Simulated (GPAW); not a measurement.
# CuCl (Nantokite): changed settings of a GW run in GPAW

A base run on CuCl (Nantokite), then changed inputs.

Main program and level: GPAW 26.7.0; PBE and many-body steps on it, plane waves.

The database entry behind the starting cell differs from later determinations by our own check (0.1 to 0.3 % short, probably kX units), so it need not match the best structure at ambient conditions.

## (1) Starting point

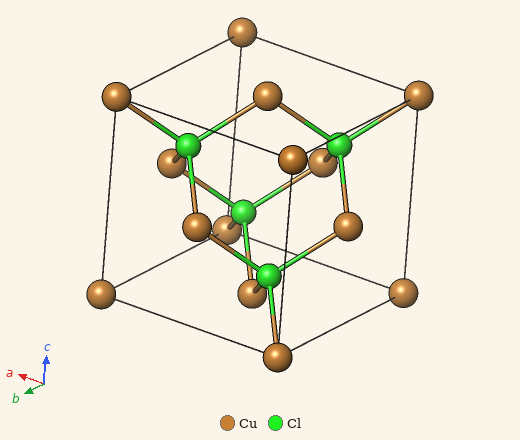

Start, viewed from a free direction; copper orange, chlorine green. This picture shows the conventional cell, with its axes. Bonds to atoms that aren't drawn are left out. Some periodic images of atoms are drawn too.

Coordinates:

```xyz
2
Lattice="0.0000 2.7028 2.7028 2.7028 0.0000 2.7028 2.7028 2.7028 0.0000" Properties=species:S:1:pos:R:3 pbc="T T T"
Cu    0.0000    0.0000    0.0000
Cl    1.3514    1.3514    1.3514
```

The cell and positions come from the Crystallography Open Database and are kept as given unless a step says otherwise.

## (2) Base

This step: GPAW 26.7.0; G0W0 on PBE, plane waves, PAW.

Now the one-shot GW correction: screening in the RPA, then the self-energy of the levels asked for.

The input, run.py:

```python
import json
import numpy as np
from gpaw.mpi import world
from gpaw.response.g0w0 import G0W0

gw = G0W0('full.gpw',
    filename='gw',
    kpts=[0],
    bands=(7, 11),
    ecut=175,
    nbands=207,
    integrate_gamma='WS',
    ppa=True)
gw.calculate()
res = {mode: {k: v for k, v in r.items() if k != 'sigma_eskwn'}
       for mode, r in gw.all_results.items()}

if world.rank == 0:
    with open('result.json', 'w') as f:
        json.dump(res, f, default=lambda x: x.tolist())
```

Run with:

```
mpirun -n 4 gpaw python run.py
```

Numbers of over 12 decimals in the logs are rounded to 6 here.

Output:

```text
Using integrator: PointIntegrator
FrequencyGridDescriptor(from 0.000+0.000j to 0.000+27.211j eV, 2 points)
Nonperiodic BCs:  [False False False]
Using integrator: PointIntegrator
FrequencyGridDescriptor(from 0.000+0.000j to 0.000+27.211j eV, 2 points)
Nonperiodic BCs:  [False False False]
  ___  _ _ _
 |   || | | |
 | | || | | |
 |__ ||_____|
 |___|

BZ k-points: Symmetries present (total): 24

  [... matrices ...]
216 k-points: 6 x 6 x 6 Monkhorst-Pack grid + [1/12,1/12,1/12]
16 k-points in the irreducible part of the Brillouin zone
       k-points in crystal coordinates                weights
   0:     0.00000000    0.00000000    0.00000000          1/216
   1:     0.16666667    0.16666667    0.00000000          6/216
   2:     0.16666667    0.16666667    0.16666667          8/216
   3:     0.33333333    0.16666667    0.16666667         12/216
   4:     0.33333333    0.33333333   -0.33333333         12/216
   5:     0.33333333    0.33333333    0.00000000          6/216
   6:     0.33333333    0.33333333    0.16666667         24/216
   7:     0.33333333    0.33333333    0.33333333          8/216
   8:     0.50000000    0.33333333   -0.33333333         24/216
   9:     0.50000000    0.33333333   -0.16666667         12/216
          ...
  15:     0.50000000    0.50000000    0.50000000          4/216

Distributing spins, k-points and bands (1 x 1 x 4) over 4 processes
Number of blocks: 1

Quasi particle states:
k-points (IBZ indices): [0]
Band range: (7, 11)
  [... matrices ...]
Computational parameters:
Plane wave cut-off: 175 eV
Number of bands: 207
Coulomb cutoff: None
Broadening: 0.1 eV

fxc modes: GW
Kernel: RPA
Using Godby-Needs plasmon-pole approximation:
  Fitting energy: i*E0, E0 = 1.000 Hartree
Summing all q:

Calculating screened Coulomb potential
No Coulomb truncation
FrequencyGridDescriptor(from 0.000+0.000j to 0.000+27.211j eV, 2 points)
Removing empty qpoint cache files...

Calculating chi0 body with:
    Ground state adapter containing:
    Number of spins: 1
    Number of kpoints: 216
    Number of irreducible kpoints: 16
    Number of completely occupied states: 9
    Number of partially occupied states: 9
    Occupied states memory: 1.8984375 M / cpu

    Linear response parametrization:
    q_c: [1.3877787807814457e-17, 1.3877787807814457e-17, 1.3877787807814457e-17]
    Number of frequency points: 2
    Planewave cutoff: 175.0
    Number of bands: 207
    Number of planewaves: 181
    Broadening (eta): 1e-06
    comm.size: 4
    kncomm.size: 4
    blockcomm.size: 1

    Memory estimate of potentially large arrays:
        chi0_wGG: 0.999786 M / cpu
Integrating chi0 body.

Symmetries of q_c:
    Direct symmetries (Uq -> q): 24
    Indirect symmetries (TUq -> q): 24
In total 48 allowed symmetries.

  [... matrices ...]
16 groups of equivalent kpoints. 92.592593% reduction.

Integral kind: response function
Integrating chi0 head and wings.

Symmetries of q_c:
    Direct symmetries (Uq -> q): 24
    Indirect symmetries (TUq -> q): 24
In total 48 allowed symmetries.

  [... matrices ...]
16 groups of equivalent kpoints. 92.592593% reduction.

Integral kind: response function wings

Calculating chi0 body with:
    Ground state adapter containing:
    Number of spins: 1
    Number of kpoints: 216
    Number of irreducible kpoints: 16
    Number of completely occupied states: 9
    Number of partially occupied states: 9
[... the further q-points ...]

Results:
f:      Occupation numbers
eps:     KS-eigenvalues [eV]
vxc:     KS vxc [eV]
exx:     Exact exchange [eV]
sigma:   Self-energies [eV]
dsigma:  Self-energy derivatives
Z:       Renormalization factors
qp:      QP-energies [eV]

k-point 0 (0): (0.000, 0.000, 0.000)                GW
band       f     eps     vxc     exx   sigma  dsigma       Z      qp
                                                                   GW
   7   1.000   4.357 -34.315 -42.094   6.772  -0.369   0.730   3.622
   8   1.000   4.357 -34.315 -42.094   6.772  -0.369   0.730   3.622
   9   0.000   4.899 -11.742  -7.470  -3.980  -0.221   0.819   5.139
  10   0.000  11.005 -11.809  -6.533  -4.551  -0.232   0.811  11.593
```

Elapsed: 4.6 min, on 4 MPI ranks of Arm Neoverse V1, shared host; peak memory 1.4 GiB; 19 min of CPU time.

Numbers from this step:

- G0W0 gap on the points computed: 1.517 eV
- least direct G0W0 gap on the computed points: 1.517 eV
- Z at the valence top: 0.7304
- Z at the conduction bottom: 0.8193
- starting gap on the mesh: 0.5426 eV
- k of the valence top: 0, 0, 0
- k of the conduction bottom: 0, 0, 0

The gap on the mesh goes from 0.54 eV to 1.52 eV, a correction of +0.97 eV.

## (3) Wider window of levels

Changes to run.py since step 2:

```diff
@@ -8,3 +8,3 @@
     kpts=[0],
-    bands=(7, 11),
+    bands=(3, 13),
     ecut=175,
```

Run with:

```
mpirun -n 4 gpaw python run.py
```

Output:

```text
Using integrator: PointIntegrator
FrequencyGridDescriptor(from 0.000+0.000j to 0.000+27.211j eV, 2 points)
Nonperiodic BCs:  [False False False]
Using integrator: PointIntegrator
FrequencyGridDescriptor(from 0.000+0.000j to 0.000+27.211j eV, 2 points)
Nonperiodic BCs:  [False False False]
  ___  _ _ _
 |   || | | |
 | | || | | |
 |__ ||_____|
 |___|

BZ k-points: Symmetries present (total): 24

  [... matrices ...]
216 k-points: 6 x 6 x 6 Monkhorst-Pack grid + [1/12,1/12,1/12]
16 k-points in the irreducible part of the Brillouin zone
       k-points in crystal coordinates                weights
   0:     0.00000000    0.00000000    0.00000000          1/216
   1:     0.16666667    0.16666667    0.00000000          6/216
   2:     0.16666667    0.16666667    0.16666667          8/216
[...]
9:     0.50000000    0.33333333   -0.16666667         12/216
          ...
  15:     0.50000000    0.50000000    0.50000000          4/216

Distributing spins, k-points and bands (1 x 1 x 10) over 4 processes
Number of blocks: 1

Quasi particle states:
k-points (IBZ indices): [0]
Band range: (3, 13)
  [... matrices ...]
Computational parameters:
Plane wave cut-off: 175 eV
Number of bands: 207
Coulomb cutoff: None
Broadening: 0.1 eV

fxc modes: GW
Kernel: RPA
Using Godby-Needs plasmon-pole approximation:
  Fitting energy: i*E0, E0 = 1.000 Hartree
Summing all q:

Calculating screened Coulomb potential
No Coulomb truncation
FrequencyGridDescriptor(from 0.000+0.000j to 0.000+27.211j eV, 2 points)
Removing empty qpoint cache files...

Calculating chi0 body with:
    Ground state adapter containing:
    Number of spins: 1
    Number of kpoints: 216
    Number of irreducible kpoints: 16
    Number of completely occupied states: 9
    Number of partially occupied states: 9
    Occupied states memory: 1.8984375 M / cpu

    Linear response parametrization:
    q_c: [1.3877787807814457e-17, 1.3877787807814457e-17, 1.3877787807814457e-17]
    Number of frequency points: 2
    Planewave cutoff: 175.0
    Number of bands: 207
    Number of planewaves: 181
    Broadening (eta): 1e-06
    comm.size: 4
    kncomm.size: 4
    blockcomm.size: 1

    Memory estimate of potentially large arrays:
        chi0_wGG: 0.999786 M / cpu
Integrating chi0 body.

Symmetries of q_c:
    Direct symmetries (Uq -> q): 24
    Indirect symmetries (TUq -> q): 24
In total 48 allowed symmetries.

  [... matrices ...]
16 groups of equivalent kpoints. 92.592593% reduction.

Integral kind: response function
Integrating chi0 head and wings.

Symmetries of q_c:
    Direct symmetries (Uq -> q): 24
    Indirect symmetries (TUq -> q): 24
In total 48 allowed symmetries.

  [... matrices ...]
16 groups of equivalent kpoints. 92.592593% reduction.

Integral kind: response function wings

Calculating chi0 body with:
    Ground state adapter containing:
    Number of spins: 1
    Number of kpoints: 216
    Number of irreducible kpoints: 16
    Number of completely occupied states: 9
    Number of partially occupied states: 9
[... the further q-points ...]

Results:
f:      Occupation numbers
eps:     KS-eigenvalues [eV]
vxc:     KS vxc [eV]
exx:     Exact exchange [eV]
sigma:   Self-energies [eV]
dsigma:  Self-energy derivatives
Z:       Renormalization factors
qp:      QP-energies [eV]

k-point 0 (0): (0.000, 0.000, 0.000)                GW
band       f     eps     vxc     exx   sigma  dsigma       Z      qp
                                                                   GW
   3   1.000  -0.592 -20.043 -26.013   4.516  -0.339   0.747  -1.678
   4   1.000   2.856 -35.196 -44.794   8.388  -0.412   0.708   1.999
   5   1.000   2.856 -35.196 -44.794   8.388  -0.412   0.708   1.999
[...]
11   0.000  11.005 -11.809  -6.533  -4.551  -0.232   0.811  11.593
  12   0.000  11.005 -11.809  -6.533  -4.551  -0.232   0.811  11.593
```

The job ended after 5.7 min (4 MPI ranks; peak memory 1.6 GiB; 23 min of CPU time).

This step gave:

```yaml
g0w0_gap_on_the_points_computed: 1.517 eV
least_direct_g0w0_gap_on_the_computed_points: 1.517 eV
z_at_the_valence_top: 0.7304
z_at_the_conduction_bottom: 0.8193
starting_gap_on_the_mesh: 0.5426 eV
k_of_the_valence_top: 0, 0, 0
k_of_the_conduction_bottom: 0, 0, 0
```

Against G0W0 in GPAW (6×6×6 mesh, 207 bands, screening to 175 eV, Godby-Needs plasmon pole), the gap moves by +0.000 eV.

## (4) Fit frequency of the plasmon pole

Changes to run.py since step 3:

```diff
@@ -8,3 +8,3 @@
     kpts=[0],
-    bands=(3, 13),
+    bands=(7, 11),
     ecut=175,
@@ -12,3 +12,4 @@
     integrate_gamma='WS',
-    ppa=True)
+    ppa=True,
+    E0=50.0)
 gw.calculate()
```

Run with:

```
mpirun -n 4 gpaw python run.py
```

Output:

```text
Using integrator: PointIntegrator
FrequencyGridDescriptor(from 0.000+0.000j to 0.000+50.000j eV, 2 points)
Nonperiodic BCs:  [False False False]
Using integrator: PointIntegrator
FrequencyGridDescriptor(from 0.000+0.000j to 0.000+50.000j eV, 2 points)
Nonperiodic BCs:  [False False False]
  ___  _ _ _
 |   || | | |
 | | || | | |
 |__ ||_____|
 |___|

BZ k-points: Symmetries present (total): 24

  [... matrices ...]
216 k-points: 6 x 6 x 6 Monkhorst-Pack grid + [1/12,1/12,1/12]
16 k-points in the irreducible part of the Brillouin zone
[...]
Results:
f:      Occupation numbers
eps:     KS-eigenvalues [eV]
vxc:     KS vxc [eV]
exx:     Exact exchange [eV]
sigma:   Self-energies [eV]
dsigma:  Self-energy derivatives
Z:       Renormalization factors
qp:      QP-energies [eV]

k-point 0 (0): (0.000, 0.000, 0.000)                GW
band       f     eps     vxc     exx   sigma  dsigma       Z      qp
                                                                   GW
   7   1.000   4.357 -34.315 -42.094   6.709  -0.330   0.752   3.553
   8   1.000   4.357 -34.315 -42.094   6.709  -0.330   0.752   3.553
   9   0.000   4.899 -11.742  -7.470  -4.097  -0.204   0.830   5.044
  10   0.000  11.005 -11.809  -6.533  -4.671  -0.213   0.824  11.504
```

The job ended after 4.1 min (4 MPI ranks; peak memory 1.5 GiB; 16 min of CPU time).

This step gave:

```yaml
g0w0_gap_on_the_points_computed: 1.491 eV
least_direct_g0w0_gap_on_the_computed_points: 1.491 eV
starting_gap_on_the_mesh: 0.5426 eV
k_of_the_valence_top: 0, 0, 0
k_of_the_conduction_bottom: 0, 0, 0
```

Against G0W0 in GPAW (6×6×6 mesh, 207 bands, screening to 175 eV, Godby-Needs plasmon pole), the gap moves by −0.025 eV.

## (5) Fewer bands

Changes to run.py since step 4:

```diff
@@ -10,6 +10,5 @@
     ecut=175,
-    nbands=207,
+    nbands=29,
     integrate_gamma='WS',
-    ppa=True,
-    E0=50.0)
+    ppa=True)
 gw.calculate()
```

Run with:

```
mpirun -n 4 gpaw python run.py
```

Output:

```text
Using integrator: PointIntegrator
FrequencyGridDescriptor(from 0.000+0.000j to 0.000+27.211j eV, 2 points)
Nonperiodic BCs:  [False False False]
Using integrator: PointIntegrator
FrequencyGridDescriptor(from 0.000+0.000j to 0.000+27.211j eV, 2 points)
Nonperiodic BCs:  [False False False]
  ___  _ _ _
 |   || | | |
 | | || | | |
 |__ ||_____|
 |___|

BZ k-points: Symmetries present (total): 24

  [... matrices ...]
216 k-points: 6 x 6 x 6 Monkhorst-Pack grid + [1/12,1/12,1/12]
16 k-points in the irreducible part of the Brillouin zone
       k-points in crystal coordinates                weights
   0:     0.00000000    0.00000000    0.00000000          1/216
   1:     0.16666667    0.16666667    0.00000000          6/216
   2:     0.16666667    0.16666667    0.16666667          8/216
[...]
9:     0.50000000    0.33333333   -0.16666667         12/216
          ...
  15:     0.50000000    0.50000000    0.50000000          4/216

Distributing spins, k-points and bands (1 x 1 x 4) over 4 processes
Number of blocks: 1

Quasi particle states:
k-points (IBZ indices): [0]
Band range: (7, 11)
  [... matrices ...]
Computational parameters:
Plane wave cut-off: 175 eV
Number of bands: 29
Coulomb cutoff: None
Broadening: 0.1 eV

fxc modes: GW
Kernel: RPA
Using Godby-Needs plasmon-pole approximation:
  Fitting energy: i*E0, E0 = 1.000 Hartree
Summing all q:

Calculating screened Coulomb potential
No Coulomb truncation
FrequencyGridDescriptor(from 0.000+0.000j to 0.000+27.211j eV, 2 points)
Removing empty qpoint cache files...

Calculating chi0 body with:
    Ground state adapter containing:
    Number of spins: 1
    Number of kpoints: 216
    Number of irreducible kpoints: 16
    Number of completely occupied states: 9
    Number of partially occupied states: 9
    Occupied states memory: 1.8984375 M / cpu

    Linear response parametrization:
    q_c: [1.3877787807814457e-17, 1.3877787807814457e-17, 1.3877787807814457e-17]
    Number of frequency points: 2
    Planewave cutoff: 175.0
    Number of bands: 29
    Number of planewaves: 181
    Broadening (eta): 1e-06
    comm.size: 4
    kncomm.size: 4
    blockcomm.size: 1

    Memory estimate of potentially large arrays:
        chi0_wGG: 0.999786 M / cpu
Integrating chi0 body.

Symmetries of q_c:
    Direct symmetries (Uq -> q): 24
    Indirect symmetries (TUq -> q): 24
In total 48 allowed symmetries.

  [... matrices ...]
16 groups of equivalent kpoints. 92.592593% reduction.

Integral kind: response function
Integrating chi0 head and wings.

Symmetries of q_c:
    Direct symmetries (Uq -> q): 24
    Indirect symmetries (TUq -> q): 24
In total 48 allowed symmetries.

  [... matrices ...]
16 groups of equivalent kpoints. 92.592593% reduction.

Integral kind: response function wings

Calculating chi0 body with:
    Ground state adapter containing:
    Number of spins: 1
    Number of kpoints: 216
    Number of irreducible kpoints: 16
    Number of completely occupied states: 9
    Number of partially occupied states: 9
[... the further q-points ...]

Results:
f:      Occupation numbers
eps:     KS-eigenvalues [eV]
vxc:     KS vxc [eV]
exx:     Exact exchange [eV]
sigma:   Self-energies [eV]
dsigma:  Self-energy derivatives
Z:       Renormalization factors
qp:      QP-energies [eV]

k-point 0 (0): (0.000, 0.000, 0.000)                GW
band       f     eps     vxc     exx   sigma  dsigma       Z      qp
                                                                   GW
   7   1.000   4.357 -34.315 -42.094   7.277  -0.390   0.719   3.996
   8   1.000   4.357 -34.315 -42.094   7.277  -0.390   0.719   3.996
   9   0.000   4.899 -11.742  -7.470  -3.327  -0.219   0.820   5.674
  10   0.000  11.005 -11.809  -6.533  -3.613  -0.228   0.814  12.359
```

Run time: 39 s. Hardware: 4 MPI ranks; peak memory 1.6 GiB; 2.6 min of CPU time.

This step gave:

| Quantity | Value |
| --- | --- |
| G0W0 gap on the points computed | 1.678 eV |
| least direct G0W0 gap on the computed points | 1.678 eV |
| Z at the valence top | 0.7195 |
| Z at the conduction bottom | 0.8202 |
| starting gap on the mesh | 0.5426 eV |
| k of the valence top | 0, 0, 0 |
| k of the conduction bottom | 0, 0, 0 |

## (6) Low response cutoff

Changes to run.py since step 5:

```diff
@@ -9,4 +9,4 @@
     bands=(7, 11),
-    ecut=175,
-    nbands=29,
+    ecut=10,
+    nbands=207,
     integrate_gamma='WS',
```

Run with:

```
mpirun -n 4 gpaw python run.py
```

Output:

```text
Using integrator: PointIntegrator
FrequencyGridDescriptor(from 0.000+0.000j to 0.000+27.211j eV, 2 points)
Nonperiodic BCs:  [False False False]
Using integrator: PointIntegrator
FrequencyGridDescriptor(from 0.000+0.000j to 0.000+27.211j eV, 2 points)
Nonperiodic BCs:  [False False False]
  ___  _ _ _
 |   || | | |
 | | || | | |
 |__ ||_____|
 |___|

BZ k-points: Symmetries present (total): 24

  [... matrices ...]
216 k-points: 6 x 6 x 6 Monkhorst-Pack grid + [1/12,1/12,1/12]
16 k-points in the irreducible part of the Brillouin zone
       k-points in crystal coordinates                weights
   0:     0.00000000    0.00000000    0.00000000          1/216
   1:     0.16666667    0.16666667    0.00000000          6/216
   2:     0.16666667    0.16666667    0.16666667          8/216
[...]
9:     0.50000000    0.33333333   -0.16666667         12/216
          ...
  15:     0.50000000    0.50000000    0.50000000          4/216

Distributing spins, k-points and bands (1 x 1 x 4) over 4 processes
Number of blocks: 1

Quasi particle states:
k-points (IBZ indices): [0]
Band range: (7, 11)
  [... matrices ...]
Computational parameters:
Plane wave cut-off: 10 eV
Number of bands: 207
Coulomb cutoff: None
Broadening: 0.1 eV

fxc modes: GW
Kernel: RPA
Using Godby-Needs plasmon-pole approximation:
  Fitting energy: i*E0, E0 = 1.000 Hartree
Summing all q:

Calculating screened Coulomb potential
No Coulomb truncation
FrequencyGridDescriptor(from 0.000+0.000j to 0.000+27.211j eV, 2 points)
Removing empty qpoint cache files...

Calculating chi0 body with:
    Ground state adapter containing:
    Number of spins: 1
    Number of kpoints: 216
    Number of irreducible kpoints: 16
    Number of completely occupied states: 9
    Number of partially occupied states: 9
    Occupied states memory: 1.8984375 M / cpu

    Linear response parametrization:
    q_c: [1.3877787807814457e-17, 1.3877787807814457e-17, 1.3877787807814457e-17]
    Number of frequency points: 2
    Planewave cutoff: 10.0
    Number of bands: 207
    Number of planewaves: 1
    Broadening (eta): 1e-06
    comm.size: 4
    kncomm.size: 4
    blockcomm.size: 1

    Memory estimate of potentially large arrays:
        chi0_wGG: 3.0517578125e-05 M / cpu
Integrating chi0 body.

Symmetries of q_c:
    Direct symmetries (Uq -> q): 24
    Indirect symmetries (TUq -> q): 24
In total 48 allowed symmetries.

  [... matrices ...]
16 groups of equivalent kpoints. 92.592593% reduction.

Integral kind: response function
Integrating chi0 head and wings.

Symmetries of q_c:
    Direct symmetries (Uq -> q): 24
    Indirect symmetries (TUq -> q): 24
In total 48 allowed symmetries.

  [... matrices ...]
16 groups of equivalent kpoints. 92.592593% reduction.

Integral kind: response function wings

Calculating chi0 body with:
    Ground state adapter containing:
    Number of spins: 1
    Number of kpoints: 216
    Number of irreducible kpoints: 16
    Number of completely occupied states: 9
    Number of partially occupied states: 9
[... the further q-points ...]

Results:
f:      Occupation numbers
eps:     KS-eigenvalues [eV]
vxc:     KS vxc [eV]
exx:     Exact exchange [eV]
sigma:   Self-energies [eV]
dsigma:  Self-energy derivatives
Z:       Renormalization factors
qp:      QP-energies [eV]

k-point 0 (0): (0.000, 0.000, 0.000)                GW
band       f     eps     vxc     exx   sigma  dsigma       Z      qp
                                                                   GW
   7   1.000   4.357 -34.315 -42.094   3.721  -0.212   0.825   1.008
   8   1.000   4.357 -34.315 -42.094   3.721  -0.212   0.825   1.008
   9   0.000   4.899 -11.742  -7.470  -3.200  -0.186   0.843   5.803
  10   0.000  11.005 -11.809  -6.533  -3.505  -0.192   0.839  12.491
```

Run time: 3 min. Hardware: 4 MPI ranks; peak memory 1.3 GiB.

This step gave:

- G0W0 gap on the points computed: 4.794 eV
- least direct G0W0 gap on the computed points: 4.794 eV
- Z at the valence top: 0.8252
- Z at the conduction bottom: 0.8433
- starting gap on the mesh: 0.5426 eV
- k of the valence top: 0, 0, 0
- k of the conduction bottom: 0, 0, 0

[end of part 1 of 2]

[Paths, hosts, dates, memory and timing lines, banners, echoed tables and standing remarks are left out of the program output.]

[Logs are printed without paths, hosts, clocks, repeated set-up lines and the standing remarks that a program may print on its own settings, such as how far it seeks lower states.]

[Runs of the session that timed out or met a known fault of the program may be left out.]

[Hosts, paths, dates, database ids (printed as entryN), source tags and the programs' standing remarks are cut or masked in the printed files.]
